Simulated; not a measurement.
# GeBr2Cl2: Born-Oppenheimer dynamics

What does GeBr2Cl2 do in its first 25 fs with a Langevin thermostat, with the temperature set to 1500 K?

The runs use an electronic-structure code, Gaussian basis; PBE/6-31G* with D4 dispersion.

## Step 1: The geometry

The geometry comes from an earlier relaxation with PBE0-D4 in a triple-zeta def2 set; it is a stationary point.

SMILES `[Cl][Ge]([Cl])([Br])[Br]`, 5 atoms, charge 0, spin multiplicity 1.

Atoms are counted from 1 here; the program's logs count them from 0.

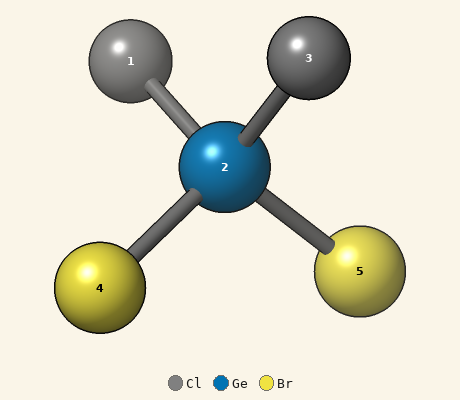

The structure; chlorine grey, germanium blue, bromine yellow; atoms are numbered from 1 in the order of the file.

## Step 2: Dynamics

File in.yaml:

```yaml
crystal:
  periodic: [false, false, false]
  atoms:
    - {symbol: Cl, position_ang: [-0.626052, -0.239910, 2.028016]}
    - {symbol: Ge, position_ang: [0.010218, -0.014540, 0.016536]}
    - {symbol: Cl, position_ang: [1.691432, -1.267771, -0.306860]}
    - {symbol: Br, position_ang: [-1.672426, -0.627965, -1.383518]}
    - {symbol: Br, position_ang: [0.596828, 2.150187, -0.354164]}
basis:
  gaussian: {orbitals: "6-31G*"}
hamiltonian: {xc: {name: PBE}, dispersion: d4}
md: {timestep: 0.5 fs, n_steps: 50, ensemble: nvt_langevin, temperature: 1500, initial_velocities: maxwell_boltzmann, friction: 0.01, seed: 659}
```

On the command line:

```sh
> dft run in.yaml --threads 4 --pin off --events-out ev --progress --plain --max-ram 11315MiB
```

Output:

```text
Functional definition: PBE
  name "PBE"
  cite "Perdew, Burke & Ernzerhof, Phys. Rev. Lett. 77, 3865 (1996) doi:10.1103/PhysRevLett.77.3865"
  parent pbe
  parameter kappa = 0.804
  parameter beta = 0.06672455060314922
  exchange = pbe_x(kappa = kappa, mu = beta*pi^2/3)
  correlation = pbe_c(beta = beta)
1517 factors; their error is unknown
mean field evaluation 1: about -221595.4004 eV, gradient 2.6e1 eV
mean field evaluation 2: about -221594.1392 eV, gradient 3.9e1 eV
mean field evaluation 4: about -221596.4272 eV, gradient 1.7e0 eV
mean field evaluation 8: about -221596.4065 eV, gradient 1.5e-1 eV
mean field -221596.40651172 eV, -8143.5177358666 hartree, gradient 6.1e-5 eV, S^2 0.000000; 0 other end points of the search recorded, 0 dependent functions left out
the calculation of the forces begins
reference -221596.40654692 eV, -8143.5177371603 hartree; 68, 68 occupied and 75, 75 virtual orbitals, 1517 factors
md step     0: t =     0.00 fs  T =  1200.0 K  F+E_penalty+E_count = -221596.68772822 eV  E_kin = 0.775560 eV  (24 SCF iters)
these checks for a lower state are left out or cut short: starts, cluster_reference, orbital_swaps, neighbouring_geometries, increment
1517 factors; their error is unknown
mean field evaluation 16: about -221596.4372 eV, gradient 3.6e-1 eV
mean field -221596.41077142 eV, -8143.5178924077 hartree, gradient 1.8e-5 eV, S^2 0.000000; 0 other end points of the search recorded, 0 dependent functions left out
the calculation of the forces begins
reference -221596.41080663 eV, -8143.5178937016 hartree; 68, 68 occupied and 75, 75 virtual orbitals, 1517 factors
md step     1: t =     0.50 fs  T =  1262.3 K  F+E_penalty+E_count = -221596.69177590 eV  E_kin = 0.815793 eV  (27 SCF iters)
these checks for a lower state are left out or cut short: starts, cluster_reference, orbital_swaps, neighbouring_geometries, increment
1517 factors; their error is unknown
mean field -221596.41312499 eV, -8143.5179788997 hartree, gradient 1.8e-5 eV, S^2 0.000000; 0 other end points of the search recorded, 0 dependent functions left out
the calculation of the forces begins
reference -221596.41316020 eV, -8143.5179801937 hartree; 68, 68 occupied and 75, 75 virtual orbitals, 1517 factors
md step     2: t =     1.00 fs  T =  1215.0 K  F+E_penalty+E_count = -221596.69392474 eV  E_kin = 0.785233 eV  (27 SCF iters)
[... from here on, the SCF cycles and remarks between the steps are left out ...]
md step     3: t =     1.50 fs  T =  1211.4 K  F+E_penalty+E_count = -221596.69443774 eV  E_kin = 0.782931 eV  (27 SCF iters)
md step     4: t =     2.00 fs  T =  1297.3 K  F+E_penalty+E_count = -221596.69329158 eV  E_kin = 0.838428 eV  (28 SCF iters)
md step     5: t =     2.50 fs  T =  1401.3 K  F+E_penalty+E_count = -221596.69011415 eV  E_kin = 0.905692 eV  (28 SCF iters)
md step     6: t =     3.00 fs  T =  1374.5 K  F+E_penalty+E_count = -221596.68524270 eV  E_kin = 0.888360 eV  (28 SCF iters)
md step     7: t =     3.50 fs  T =  1367.8 K  F+E_penalty+E_count = -221596.67885093 eV  E_kin = 0.884036 eV  (28 SCF iters)
md step     8: t =     4.00 fs  T =  1215.8 K  F+E_penalty+E_count = -221596.67121708 eV  E_kin = 0.785745 eV  (28 SCF iters)
md step     9: t =     4.50 fs  T =  1193.2 K  F+E_penalty+E_count = -221596.66285926 eV  E_kin = 0.771159 eV  (28 SCF iters)
md step    10: t =     5.00 fs  T =  1152.7 K  F+E_penalty+E_count = -221596.65330384 eV  E_kin = 0.744982 eV  (28 SCF iters)
md step    11: t =     5.50 fs  T =  1187.4 K  F+E_penalty+E_count = -221596.64222013 eV  E_kin = 0.767427 eV  (28 SCF iters)
md step    12: t =     6.00 fs  T =  1174.3 K  F+E_penalty+E_count = -221596.63024307 eV  E_kin = 0.758966 eV  (28 SCF iters)
md step    13: t =     6.50 fs  T =  1190.0 K  F+E_penalty+E_count = -221596.61770896 eV  E_kin = 0.769092 eV  (28 SCF iters)
md step    14: t =     7.00 fs  T =  1279.4 K  F+E_penalty+E_count = -221596.60411836 eV  E_kin = 0.826882 eV  (28 SCF iters)
md step    15: t =     7.50 fs  T =  1215.7 K  F+E_penalty+E_count = -221596.58954509 eV  E_kin = 0.785698 eV  (28 SCF iters)
md step    16: t =     8.00 fs  T =  1210.2 K  F+E_penalty+E_count = -221596.57385165 eV  E_kin = 0.782168 eV  (28 SCF iters)
md step    17: t =     8.50 fs  T =  1169.3 K  F+E_penalty+E_count = -221596.55702406 eV  E_kin = 0.755710 eV  (27 SCF iters)
md step    18: t =     9.00 fs  T =  1166.3 K  F+E_penalty+E_count = -221596.53933031 eV  E_kin = 0.753809 eV  (28 SCF iters)
md step    19: t =     9.50 fs  T =  1155.7 K  F+E_penalty+E_count = -221596.52035875 eV  E_kin = 0.746948 eV  (28 SCF iters)
md step    20: t =    10.00 fs  T =  1148.8 K  F+E_penalty+E_count = -221596.50012239 eV  E_kin = 0.742443 eV  (28 SCF iters)
md step    21: t =    10.50 fs  T =  1111.6 K  F+E_penalty+E_count = -221596.47929480 eV  E_kin = 0.718438 eV  (28 SCF iters)
md step    22: t =    11.00 fs  T =  1173.7 K  F+E_penalty+E_count = -221596.45797183 eV  E_kin = 0.758575 eV  (28 SCF iters)
md step    23: t =    11.50 fs  T =  1162.5 K  F+E_penalty+E_count = -221596.43662570 eV  E_kin = 0.751311 eV  (28 SCF iters)
md step    24: t =    12.00 fs  T =  1187.4 K  F+E_penalty+E_count = -221596.41522821 eV  E_kin = 0.767419 eV  (28 SCF iters)
md step    25: t =    12.50 fs  T =  1197.8 K  F+E_penalty+E_count = -221596.39287490 eV  E_kin = 0.774108 eV  (28 SCF iters)
md step    26: t =    13.00 fs  T =  1142.0 K  F+E_penalty+E_count = -221596.36991887 eV  E_kin = 0.738086 eV  (28 SCF iters)
md step    27: t =    13.50 fs  T =  1208.6 K  F+E_penalty+E_count = -221596.34596484 eV  E_kin = 0.781127 eV  (28 SCF iters)
md step    28: t =    14.00 fs  T =  1074.7 K  F+E_penalty+E_count = -221596.32213888 eV  E_kin = 0.694574 eV  (28 SCF iters)
md step    29: t =    14.50 fs  T =  1148.6 K  F+E_penalty+E_count = -221596.29873458 eV  E_kin = 0.742350 eV  (28 SCF iters)
md step    30: t =    15.00 fs  T =  1042.1 K  F+E_penalty+E_count = -221596.27526443 eV  E_kin = 0.673538 eV  (29 SCF iters)
md step    31: t =    15.50 fs  T =  1045.0 K  F+E_penalty+E_count = -221596.25239863 eV  E_kin = 0.675399 eV  (29 SCF iters)
md step    32: t =    16.00 fs  T =  1055.9 K  F+E_penalty+E_count = -221596.23090335 eV  E_kin = 0.682458 eV  (29 SCF iters)
md step    33: t =    16.50 fs  T =  1006.5 K  F+E_penalty+E_count = -221596.21247109 eV  E_kin = 0.650518 eV  (23 SCF iters)
md step    34: t =    17.00 fs  T =   862.9 K  F+E_penalty+E_count = -221596.19609449 eV  E_kin = 0.557665 eV  (22 SCF iters)
md step    35: t =    17.50 fs  T =   941.8 K  F+E_penalty+E_count = -221596.18124939 eV  E_kin = 0.608712 eV  (22 SCF iters)
md step    36: t =    18.00 fs  T =   900.2 K  F+E_penalty+E_count = -221596.16846819 eV  E_kin = 0.581789 eV  (22 SCF iters)
md step    37: t =    18.50 fs  T =   786.6 K  F+E_penalty+E_count = -221596.15737643 eV  E_kin = 0.508352 eV  (22 SCF iters)
md step    38: t =    19.00 fs  T =   641.8 K  F+E_penalty+E_count = -221596.14755614 eV  E_kin = 0.414816 eV  (27 SCF iters)
md step    39: t =    19.50 fs  T =   600.2 K  F+E_penalty+E_count = -221596.13879098 eV  E_kin = 0.387898 eV  (22 SCF iters)
md step    40: t =    20.00 fs  T =   635.7 K  F+E_penalty+E_count = -221596.13041345 eV  E_kin = 0.410822 eV  (22 SCF iters)
md step    41: t =    20.50 fs  T =   581.8 K  F+E_penalty+E_count = -221596.12312089 eV  E_kin = 0.376038 eV  (22 SCF iters)
md step    42: t =    21.00 fs  T =   614.0 K  F+E_penalty+E_count = -221596.11772062 eV  E_kin = 0.396819 eV  (22 SCF iters)
md step    43: t =    21.50 fs  T =   568.3 K  F+E_penalty+E_count = -221596.11301344 eV  E_kin = 0.367318 eV  (22 SCF iters)
md step    44: t =    22.00 fs  T =   588.3 K  F+E_penalty+E_count = -221596.10884473 eV  E_kin = 0.380244 eV  (22 SCF iters)
md step    45: t =    22.50 fs  T =   575.0 K  F+E_penalty+E_count = -221596.10646891 eV  E_kin = 0.371644 eV  (22 SCF iters)
md step    46: t =    23.00 fs  T =   551.1 K  F+E_penalty+E_count = -221596.10538521 eV  E_kin = 0.356199 eV  (22 SCF iters)
md step    47: t =    23.50 fs  T =   555.8 K  F+E_penalty+E_count = -221596.10555117 eV  E_kin = 0.359219 eV  (22 SCF iters)
md step    48: t =    24.00 fs  T =   581.6 K  F+E_penalty+E_count = -221596.10896348 eV  E_kin = 0.375861 eV  (22 SCF iters)
md step    49: t =    24.50 fs  T =   539.1 K  F+E_penalty+E_count = -221596.11402800 eV  E_kin = 0.348440 eV  (22 SCF iters)
these checks for a lower state are left out or cut short: starts, cluster_reference, orbital_swaps, neighbouring_geometries, increment
1517 factors; their error is unknown
mean field -221595.84530796 eV, -8143.4971120087 hartree, gradient 2.1e-5 eV, S^2 0.000000; 0 other end points of the search recorded, 0 dependent functions left out
the calculation of the forces begins
reference -221595.84534351 eV, -8143.4971133153 hartree; 68, 68 occupied and 75, 75 virtual orbitals, 1517 factors
1517 factors; their error is unknown
mean field evaluation 384: about -221595.8765 eV, gradient 1.5e-1 eV
mean field -221595.84530796 eV, -8143.4971120087 hartree, gradient 2.1e-5 eV, S^2 0.000000; 1 other end points of the search recorded, 0 dependent functions left out
the calculation of the forces begins
reference -221595.84534351 eV, -8143.4971133153 hartree; 68, 68 occupied and 75, 75 virtual orbitals, 1517 factors
md step    50: t =    25.00 fs  T =   565.2 K  F+E_penalty+E_count = -221596.11951597 eV  E_kin = 0.365317 eV  (28 SCF iters)
Total energy: -221596.11955152 eV, -8143.5071902738 hartree
Atom 0 at    -0.769438    -0.123525     2.204341 Å, force     0.696760    -0.000684    -1.559988 eV/Å
Atom 1 at    -0.025953     0.022606     0.009485 Å, force     2.264541    -1.248475     2.571700 eV/Å
Atom 2 at     1.860649    -1.270222    -0.480904 Å, force    -1.394765     0.863855     0.605454 eV/Å
Atom 3 at    -1.606126    -0.619152    -1.313374 Å, force    -1.961212    -0.906510    -1.510838 eV/Å
Atom 4 at     0.536545     2.123942    -0.441572 Å, force     0.394676     1.291814    -0.106328 eV/Å
Dipole moment:    -0.225904     0.187497    -0.256039 e Å
```

It took 1.7 min on 4 threads of Arm Neoverse V2, shared host; peak memory 0.25 GiB.

## Step 3: The trajectory

One row in 4; energies are counted from the first frame:

```
time (fs)  T (K)  potential (meV)  Ge2–Cl3 (Å)
      0.0   1200              0.0        2.122
      2.0   1297             -5.6        2.156
      4.0   1216             16.5        2.189
      6.0   1174             57.5        2.220
      8.0   1210            113.9        2.247
     10.0   1149            187.6        2.271
     12.0   1187            272.5        2.293
     14.0   1075            365.6        2.313
     16.0   1056            456.8        2.328
     18.0    900            519.3        2.336
     20.0    636            557.3        2.341
     22.0    588            578.9        2.342
     24.0    582            578.8        2.341
```

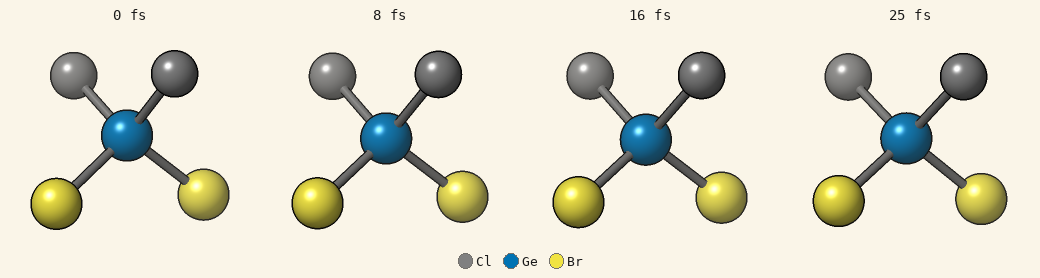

Four frames; sticks are those of the first frame.

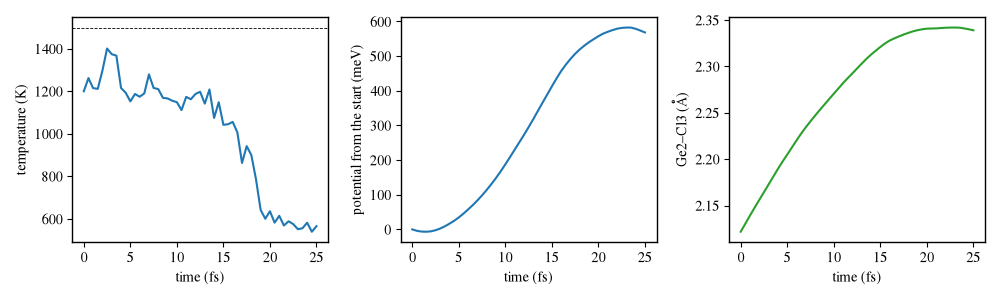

Temperature (the set value dashed), potential energy and the bond that swings most.

Positions (Å) and forces (eV/Å) at 25.0 fs:

```xyz
5

Cl   -0.769   -0.124    2.204    0.697   -0.001   -1.560
Ge   -0.026    0.023    0.009    2.265   -1.248    2.572
Cl    1.861   -1.270   -0.481   -1.395    0.864    0.605
Br   -1.606   -0.619   -1.313   -1.961   -0.907   -1.511
Br    0.537    2.124   -0.442    0.395    1.292   -0.106
```

## Step 4: Summary of results

| quantity | value |
| --- | --- |
| length | 50 steps of 0.5 fs |
| temperature, first and last frame | 1200, 565 K |
| temperature, second half | mean 808 K, from 539 to 1209 K |
| swing of the potential | 589 meV |
| range of Ge2–Cl3 | 2.122 to 2.342 Å |

From 1200 K at the start the temperature swings between 539 and 1401 K: with 5 atoms it has no steady value yet; energy flows between kinetic and potential parts, and any thermostat adds or takes heat. The first value differs from the one set because the log counts other degrees of freedom than the draw of velocities did. Ge2–Cl3 swings most, by 0.22 Å; no bond breaks. A run of 25 fs gives no averages.
